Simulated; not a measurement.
# Preparing AlPO4 (P3_121) as a host crystal, part 2 of 3

Aim: the runs on the perfect crystal AlPO4 (P3_121) that a defect calculation needs first.

Plane-wave PAW DFT, LDA; relaxation of the host's cell and atoms (the session's first sound run).

So far: Starting point; Host cell relaxation; Primitive cell on a dense mesh.

## Step 4: Self-consistent run

This step: plane-wave PAW DFT, LDA; single point of the defect-free supercell, a test of its k-points.

System of this step: AlPO4 (P3_121). The cell holds 72 atoms: 12 Al, 12 P and 48 O. Its edges and angles: a = 9.771 Å, b = 9.771 Å, c = 10.848 Å, α = 90.0°, β = 90.0°, γ = 120.0°.

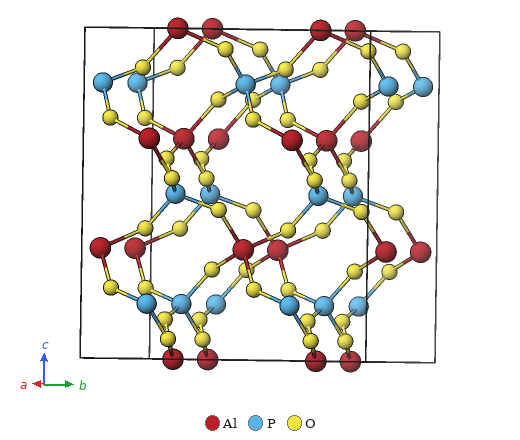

The cell of this step (aluminium red, phosphorus blue, oxygen yellow). Some periodic images of atoms are drawn too.

Contents of pristine.sampling/input.yaml:

```yaml
crystal:
  lattice:
    - [9.7710132992, 5.71e-08, 0.0]
    - [-4.885506699, 8.4619457092, 0.0]
    - [0.0, 0.0, 10.8476366145]
  atoms:
    - { symbol: Al, position: [0.2307286312, 0.0, 0.3333333333] }
    - { symbol: Al, position: [0.0, 0.2307286312, 0.6666666667] }
    - { symbol: Al, position: [0.2692713688, 0.2692713688, 0.0] }
    - { symbol: P, position: [0.230281473, 0.0, 0.8333333333] }
    - { symbol: P, position: [0.0, 0.230281473, 0.1666666667] }
    - { symbol: P, position: [0.269718527, 0.269718527, 0.5] }
    - { symbol: O, position: [0.1331602813, 0.2054778404, 0.1197085146] }
    - { symbol: O, position: [0.2945221596, 0.4276824408, 0.4530418479] }
    - { symbol: O, position: [0.0723175592, 0.3668397188, 0.7863751813] }
    - { symbol: O, position: [0.4276824408, 0.2945221596, 0.5469581521] }
    - { symbol: O, position: [0.3668397188, 0.0723175592, 0.2136248187] }
    - { symbol: O, position: [0.2054778404, 0.1331602813, 0.8802914854] }
    - { symbol: O, position: [0.207496055, 0.15052656, 0.3942738334] }
    - { symbol: O, position: [0.34947344, 0.056969495, 0.7276071667] }
    - { symbol: O, position: [0.443030505, 0.292503945, 0.0609405] }
    - { symbol: O, position: [0.056969495, 0.34947344, 0.2723928333] }
    - { symbol: O, position: [0.292503945, 0.443030505, 0.9390595] }
    - { symbol: O, position: [0.15052656, 0.207496055, 0.6057261666] }
    - { symbol: Al, position: [0.2307286312, 0.5, 0.3333333333] }
    - { symbol: Al, position: [0.0, 0.7307286312, 0.6666666667] }
    - { symbol: Al, position: [0.2692713688, 0.7692713688, 0.0] }
    - { symbol: P, position: [0.230281473, 0.5, 0.8333333333] }
    - { symbol: P, position: [0.0, 0.730281473, 0.1666666667] }
    - { symbol: P, position: [0.269718527, 0.769718527, 0.5] }
    - { symbol: O, position: [0.1331602813, 0.7054778404, 0.1197085146] }
    - { symbol: O, position: [0.2945221596, 0.9276824408, 0.4530418479] }
    - { symbol: O, position: [0.0723175592, 0.8668397188, 0.7863751813] }
    - { symbol: O, position: [0.4276824408, 0.7945221596, 0.5469581521] }
    - { symbol: O, position: [0.3668397188, 0.5723175592, 0.2136248187] }
    - { symbol: O, position: [0.2054778404, 0.6331602812, 0.8802914854] }
    - { symbol: O, position: [0.207496055, 0.65052656, 0.3942738334] }
    - { symbol: O, position: [0.34947344, 0.556969495, 0.7276071667] }
    - { symbol: O, position: [0.443030505, 0.792503945, 0.0609405] }
    - { symbol: O, position: [0.056969495, 0.84947344, 0.2723928333] }
    - { symbol: O, position: [0.292503945, 0.943030505, 0.9390595] }
    - { symbol: O, position: [0.15052656, 0.707496055, 0.6057261666] }
    - { symbol: Al, position: [0.7307286312, 0.0, 0.3333333333] }
    - { symbol: Al, position: [0.5, 0.2307286312, 0.6666666667] }
    - { symbol: Al, position: [0.7692713688, 0.2692713688, 0.0] }
    - { symbol: P, position: [0.730281473, 0.0, 0.8333333333] }
    - { symbol: P, position: [0.5, 0.230281473, 0.1666666667] }
    - { symbol: P, position: [0.769718527, 0.269718527, 0.5] }
    - { symbol: O, position: [0.6331602812, 0.2054778404, 0.1197085146] }
    - { symbol: O, position: [0.7945221596, 0.4276824408, 0.4530418479] }
    - { symbol: O, position: [0.5723175592, 0.3668397188, 0.7863751813] }
    - { symbol: O, position: [0.9276824408, 0.2945221596, 0.5469581521] }
    - { symbol: O, position: [0.8668397188, 0.0723175592, 0.2136248187] }
    - { symbol: O, position: [0.7054778404, 0.1331602813, 0.8802914854] }
    - { symbol: O, position: [0.707496055, 0.15052656, 0.3942738334] }
    - { symbol: O, position: [0.84947344, 0.056969495, 0.7276071667] }
    - { symbol: O, position: [0.943030505, 0.292503945, 0.0609405] }
    - { symbol: O, position: [0.556969495, 0.34947344, 0.2723928333] }
    - { symbol: O, position: [0.792503945, 0.443030505, 0.9390595] }
    - { symbol: O, position: [0.65052656, 0.207496055, 0.6057261666] }
    - { symbol: Al, position: [0.7307286312, 0.5, 0.3333333333] }
    - { symbol: Al, position: [0.5, 0.7307286312, 0.6666666667] }
    - { symbol: Al, position: [0.7692713688, 0.7692713688, 0.0] }
    - { symbol: P, position: [0.730281473, 0.5, 0.8333333333] }
    - { symbol: P, position: [0.5, 0.730281473, 0.1666666667] }
    - { symbol: P, position: [0.769718527, 0.769718527, 0.5] }
    - { symbol: O, position: [0.6331602812, 0.7054778404, 0.1197085146] }
    - { symbol: O, position: [0.7945221596, 0.9276824408, 0.4530418479] }
    - { symbol: O, position: [0.5723175592, 0.8668397188, 0.7863751813] }
    - { symbol: O, position: [0.9276824408, 0.7945221596, 0.5469581521] }
    - { symbol: O, position: [0.8668397188, 0.5723175592, 0.2136248187] }
    - { symbol: O, position: [0.7054778404, 0.6331602812, 0.8802914854] }
    - { symbol: O, position: [0.707496055, 0.65052656, 0.3942738334] }
    - { symbol: O, position: [0.84947344, 0.556969495, 0.7276071667] }
    - { symbol: O, position: [0.943030505, 0.792503945, 0.0609405] }
    - { symbol: O, position: [0.556969495, 0.84947344, 0.2723928333] }
    - { symbol: O, position: [0.792503945, 0.943030505, 0.9390595] }
    - { symbol: O, position: [0.65052656, 0.707496055, 0.6057261666] }
basis:
  ecutwfc: 420
  xc_grid: 2
hamiltonian:
  xc: lda
kpoints:
  mp_grid: { grid: [1, 1, 1] }
scf:
  occupations: { method: fermi_dirac, width: 0.01 }
  max_iter: 80
```

Run with:

```bash
$ dft run input.yaml --threads 4 --pin off --max-ram 7536MiB --backend cpu --events-out ev --progress --plain --runs-dir out
```

Numbers of over 12 decimals in the logs are rounded to 6 here.

Log:

```text
[...]
Crystal: 72 atoms, lattice volume = 896.902 Å³
Basis set: ecut = 420 eV, 17605 PW (Γ), exchange–correlation on 144×144×150 points (8 copies of the dense FFT grid, shifted against one another)
Bands: 264, of which v1, the nominal top of the filled ones, is band 192 counted from 1 (191 counted from 0)
Symmetry: 24 space group operations
[...]
k-points: 1
[...]
SCF iter   1: F=—  HF=-41591.911405 eV  |F-HF|=—  |Δ(HF+E_count)|=         —  Δρ=1.32e-2  dr2=1.42e0  ethr=1.77e-3  ⟨swp⟩=7.0  Hψ=1385  notcnv=0  defer=37
[...]
SCF iter   7: F=-41591.475851 eV  HF=-41591.475851 eV  |F-HF|=5.29e-8  |Δ(HF+E_count)|=   4.21e-6  Δρ=7.82e-6  dr2=5.17e-7  ethr=2.34e-10  ⟨swp⟩=2.0  Hψ=737  notcnv=0
SCF 1 converged in 7 iterations: F = -41591.475851 eV  dr2 = 5.17e-7
[...]
SCF converged after 7 iterations
Free energy (F): -41591.475851 eV
[...]
Internal energy: -41591.475851 eV  (E = F + TS)
E sigma→0 (E₀):  -41591.475851 eV
Fermi energy:    5.121092 eV
[...]
```

It took 7.9 s on 4 threads of Arm Neoverse N1, shared host; peak memory 0.92 GiB; 29 s of CPU time.

This step gave:

```yaml
energy_over_dense_mesh: 8.96e-4 eV/atom
```

## Step 5: Defect free supercell relaxed from its symmetric sites

This cell, the one that will hold the defects, is built from the relaxed host. Its coarser k-points can move the atoms a little, so it is relaxed from the symmetric sites, as the reference for the test of stability.

This step: plane-wave PAW DFT, LDA; relaxation of the defect-free supercell from its symmetric sites.

pristine.symmetric/input.yaml, as its differences from pristine.sampling/input.yaml of step 4:

```diff
@@ -88 +88,12 @@
   max_iter: 80
+output:
+  forces: true
+relax:
+  f_tol: 0.01
+  max_steps: 60
+  escape_saddle: false
+checkpoint:
+  write: "../pristine.symmetric.run"
+  compress: false
+  write_wavefunctions: false
+  write_every: 100000
```

Log:

```text
[...]
Crystal: 72 atoms, lattice volume = 896.902 Å³
Basis set: ecut = 420 eV, 17605 PW (Γ), exchange–correlation on 144×144×150 points (8 copies of the dense FFT grid, shifted against one another)
Bands: 264, of which v1, the nominal top of the filled ones, is band 192 counted from 1 (191 counted from 0)
Symmetry: 24 space group operations
[...]
k-points: 1
[...]
SCF iter   1: F=—  HF=-41591.911405 eV  |F-HF|=—  |Δ(HF+E_count)|=         —  Δρ=1.32e-2  dr2=1.42e0  ethr=1.77e-3  ⟨swp⟩=7.0  Hψ=1385  notcnv=0  defer=37
[...]
SCF iter   7: F=-41591.475851 eV  HF=-41591.475851 eV  |F-HF|=5.19e-8  |Δ(HF+E_count)|=   4.20e-6  Δρ=7.85e-6  dr2=5.18e-7  ethr=6.51e-10  ⟨swp⟩=3.0  Hψ=972  notcnv=0
SCF 1 converged in 7 iterations: F = -41591.475851 eV  dr2 = 5.18e-7
[...]
relax step   1: F+E_penalty+E_count = -41591.47585072 eV  Δ(F+E_penalty+E_count) = +0.000e0 eV  max|allowed force component| = 1.409e-2 eV/Å  Δτ_max = 0.0000 Å  (7 SCF iters, dr2 threshold 2.50e-6 eV, accepted)
[...]
relax step   2: F+E_penalty+E_count = -41591.47598477 eV  Δ(F+E_penalty+E_count) = -1.340e-4 eV  max|allowed force component| = 1.152e-2 eV/Å  Δτ_max = 0.0004 Å  (4 SCF iters, accepted)
SCF iter   1: F=—  HF=-41591.477267 eV  |F-HF|=—  |Δ(HF+E_count)|=         —  Δρ=3.31e-4  dr2=6.19e-4  ethr=1.70e-6  ⟨swp⟩=3.0  Hψ=516  notcnv=0  defer=66
[...]
SCF iter   6: F=-41591.476342 eV  HF=-41591.476342 eV  |F-HF|=1.05e-8  |Δ(HF+E_count)|=   1.63e-8  Δρ=1.73e-6  dr2=2.39e-8  ethr=2.60e-11  ⟨swp⟩=4.0  Hψ=773  notcnv=0
SCF 3 converged in 6 iterations: F = -41591.476342 eV  dr2 = 2.39e-8
relax step   3: F+E_penalty+E_count = -41591.47634207 eV  Δ(F+E_penalty+E_count) = -3.573e-4 eV  max|allowed force component| = 5.118e-3 eV/Å  Δτ_max = 0.0024 Å  (6 SCF iters, accepted)
SCF converged after 6 iterations
Free energy (F): -41591.476342 eV
[...]
Internal energy: -41591.476342 eV  (E = F + TS)
E sigma→0 (E₀):  -41591.476342 eV
Fermi energy:    5.121852 eV
[...]
--- Forces (eV/Å), atoms counted from 1 ---
  atom   1  Al     0.00365565     0.00000000    -0.00000000
  atom   2  Al    -0.00182782     0.00316588     0.00000000
  atom   3  Al    -0.00182782    -0.00316588     0.00000000
  atom   4  P     -0.00479831    -0.00000000     0.00000000
  atom   5  P      0.00239915    -0.00415546     0.00000000
  atom   6  P      0.00239915     0.00415546    -0.00000000
  atom   7  O      0.00511823     0.00011932    -0.00236382
  atom   8  O     -0.00266245     0.00437286    -0.00236382
  atom   9  O     -0.00245578    -0.00449218    -0.00236382
  atom  10  O      0.00511823    -0.00011932     0.00236382
  atom  11  O     -0.00266245    -0.00437286     0.00236382
  atom  12  O     -0.00245578     0.00449218     0.00236382
  atom  13  O     -0.00030280    -0.00315530    -0.00132137
  atom  14  O      0.00288397     0.00131541    -0.00132137
  atom  15  O     -0.00258116     0.00183988    -0.00132137
  atom  16  O     -0.00030280     0.00315530     0.00132137
  atom  17  O      0.00288397    -0.00131541     0.00132137
  atom  18  O     -0.00258116    -0.00183988     0.00132137
  atom  19  Al     0.00365565     0.00000000    -0.00000000
  atom  20  Al    -0.00182782     0.00316588    -0.00000000
  atom  21  Al    -0.00182782    -0.00316588     0.00000000
  atom  22  P     -0.00479831    -0.00000000    -0.00000000
  atom  23  P      0.00239915    -0.00415546    -0.00000000
  atom  24  P      0.00239915     0.00415546     0.00000000
  atom  25  O      0.00511823     0.00011932    -0.00236382
  atom  26  O     -0.00266245     0.00437286    -0.00236382
  atom  27  O     -0.00245578    -0.00449218    -0.00236382
  atom  28  O      0.00511823    -0.00011932     0.00236382
  atom  29  O     -0.00266245    -0.00437286     0.00236382
  atom  30  O     -0.00245578     0.00449218     0.00236382
  atom  31  O     -0.00030280    -0.00315530    -0.00132137
  atom  32  O      0.00288397     0.00131541    -0.00132137
  atom  33  O     -0.00258116     0.00183988    -0.00132137
  atom  34  O     -0.00030280     0.00315530     0.00132137
  atom  35  O      0.00288397    -0.00131541     0.00132137
  atom  36  O     -0.00258116    -0.00183988     0.00132137
  atom  37  Al     0.00365565     0.00000000     0.00000000
  atom  38  Al    -0.00182782     0.00316588    -0.00000000
  atom  39  Al    -0.00182782    -0.00316588     0.00000000
  atom  40  P     -0.00479831    -0.00000000     0.00000000
[...]
atom  61  O      0.00511823     0.00011932    -0.00236382
  atom  62  O     -0.00266245     0.00437286    -0.00236382
  atom  63  O     -0.00245578    -0.00449218    -0.00236382
  atom  64  O      0.00511823    -0.00011932     0.00236382
  atom  65  O     -0.00266245    -0.00437286     0.00236382
  atom  66  O     -0.00245578     0.00449218     0.00236382
  atom  67  O     -0.00030280    -0.00315530    -0.00132137
  atom  68  O      0.00288397     0.00131541    -0.00132137
  atom  69  O     -0.00258116     0.00183988    -0.00132137
  atom  70  O     -0.00030280     0.00315530     0.00132137
  atom  71  O      0.00288397    -0.00131541     0.00132137
  atom  72  O     -0.00258116    -0.00183988     0.00132137
  max |Σ_I F_I| component: 1.15e-17 eV/Å
--- Relaxed structure (3 steps of the walk, 3 accepted, 0 SCFs on fresh bases) ---
  F+E_penalty+E_count = -41591.47634207 eV   max|allowed force component| = 5.118e-3 eV/Å
  atoms:
    - { symbol: Al, position: [0.230765, 9.466426570033953e-19, 0.333333] }
    - { symbol: Al, position: [2.7755575615628914e-17, 0.230765, 0.666667] }
    - { symbol: Al, position: [0.269235, 0.269235, 0] }
    - { symbol: P, position: [0.230405, 9.511929775530496e-19, 0.833333] }
    - { symbol: P, position: [-2.7755575615628914e-17, 0.230405, 0.166667] }
    - { symbol: P, position: [0.269595, 0.269595, 0.500000] }
    - { symbol: O, position: [0.132962, 0.205458, 0.119516] }
    - { symbol: O, position: [0.294542, 0.427504, 0.452849] }
    - { symbol: O, position: [0.072496, 0.367038, 0.786182] }
    - { symbol: O, position: [0.427504, 0.294542, 0.547151] }
    - { symbol: O, position: [0.367038, 0.072496, 0.213818] }
    - { symbol: O, position: [0.205458, 0.132962, 0.880484] }
    - { symbol: O, position: [0.207358, 0.150334, 0.394344] }
    - { symbol: O, position: [0.349666, 0.057024, 0.727678] }
    - { symbol: O, position: [0.442976, 0.292642, 0.061011] }
    - { symbol: O, position: [0.057024, 0.349666, 0.272322] }
    - { symbol: O, position: [0.292642, 0.442976, 0.938989] }
    - { symbol: O, position: [0.150334, 0.207358, 0.605656] }
    - { symbol: Al, position: [0.230765, 0.5, 0.333333] }
    - { symbol: Al, position: [0.0, 0.730765, 0.666667] }
    - { symbol: Al, position: [0.269235, 0.769235, 0] }
    - { symbol: P, position: [0.230405, 0.500000, 0.833333] }
    - { symbol: P, position: [0.0, 0.730405, 0.166667] }
    - { symbol: P, position: [0.269595, 0.769595, 0.500000] }
    - { symbol: O, position: [0.132962, 0.705458, 0.119516] }
    - { symbol: O, position: [0.294542, 0.927504, 0.452849] }
    - { symbol: O, position: [0.072496, 0.867038, 0.786182] }
    - { symbol: O, position: [0.427504, 0.794542, 0.547151] }
    - { symbol: O, position: [0.367038, 0.572496, 0.213818] }
    - { symbol: O, position: [0.205458, 0.632962, 0.880484] }
    - { symbol: O, position: [0.207358, 0.650334, 0.394344] }
    - { symbol: O, position: [0.349666, 0.557024, 0.727678] }
    - { symbol: O, position: [0.442976, 0.792642, 0.061011] }
    - { symbol: O, position: [0.057024, 0.849666, 0.272322] }
    - { symbol: O, position: [0.292642, 0.942976, 0.938989] }
    - { symbol: O, position: [0.150334, 0.707358, 0.605656] }
    - { symbol: Al, position: [0.730765, 9.466428637985485e-19, 0.333333] }
    - { symbol: Al, position: [0.5, 0.230765, 0.666667] }
    - { symbol: Al, position: [0.769235, 0.269235, 0] }
    - { symbol: P, position: [0.730405, 9.511923571675901e-19, 0.833333] }
    - { symbol: P, position: [0.5, 0.230405, 0.166667] }
    - { symbol: P, position: [0.769595, 0.269595, 0.500000] }
    - { symbol: O, position: [0.632962, 0.205458, 0.119516] }
    - { symbol: O, position: [0.794542, 0.427504, 0.452849] }
    - { symbol: O, position: [0.572496, 0.367038, 0.786182] }
    - { symbol: O, position: [0.927504, 0.294542, 0.547151] }
    - { symbol: O, position: [0.867038, 0.072496, 0.213818] }
    - { symbol: O, position: [0.705458, 0.132962, 0.880484] }
    - { symbol: O, position: [0.707358, 0.150334, 0.394344] }
    - { symbol: O, position: [0.849666, 0.057024, 0.727678] }
    - { symbol: O, position: [0.942976, 0.292642, 0.061011] }
    - { symbol: O, position: [0.557024, 0.349666, 0.272322] }
    - { symbol: O, position: [0.792642, 0.442976, 0.938989] }
    - { symbol: O, position: [0.650334, 0.207358, 0.605656] }
    - { symbol: Al, position: [0.730765, 0.5, 0.333333] }
    - { symbol: Al, position: [0.5, 0.730765, 0.666667] }
    - { symbol: Al, position: [0.769235, 0.769235, 0] }
    - { symbol: P, position: [0.730405, 0.500000, 0.833333] }
    - { symbol: P, position: [0.500000, 0.730405, 0.166667] }
    - { symbol: P, position: [0.769595, 0.769595, 0.500000] }
    - { symbol: O, position: [0.632962, 0.705458, 0.119516] }
    - { symbol: O, position: [0.794542, 0.927504, 0.452849] }
    - { symbol: O, position: [0.572496, 0.867038, 0.786182] }
    - { symbol: O, position: [0.927504, 0.794542, 0.547151] }
    - { symbol: O, position: [0.867038, 0.572496, 0.213818] }
    - { symbol: O, position: [0.705458, 0.632962, 0.880484] }
    - { symbol: O, position: [0.707358, 0.650334, 0.394344] }
    - { symbol: O, position: [0.849666, 0.557024, 0.727678] }
    - { symbol: O, position: [0.942976, 0.792642, 0.061011] }
    - { symbol: O, position: [0.557024, 0.849666, 0.272322] }
    - { symbol: O, position: [0.792642, 0.942976, 0.938989] }
    - { symbol: O, position: [0.650334, 0.707358, 0.605656] }
```

It took 21 s on 4 threads; peak memory 0.94 GiB.

Hardly anything moved in the relaxation; the energy changed by under 0.2 meV an atom.

(Part 2 of 3 ends here.)

[Logs are printed without paths, hosts, clocks, repeated set-up lines and the standing remarks that a program may print on its own settings, such as how far it seeks lower states.]

[Hosts, paths, dates, database ids (printed as entryN), source tags and the programs' standing remarks are cut or masked in the printed files.]

[Runs of the host that timed out are not shown.]

[For some hosts the program warned that the k-mesh of the response run may be too coarse for force constants and the static dielectric constant; such warnings are not always shown.]
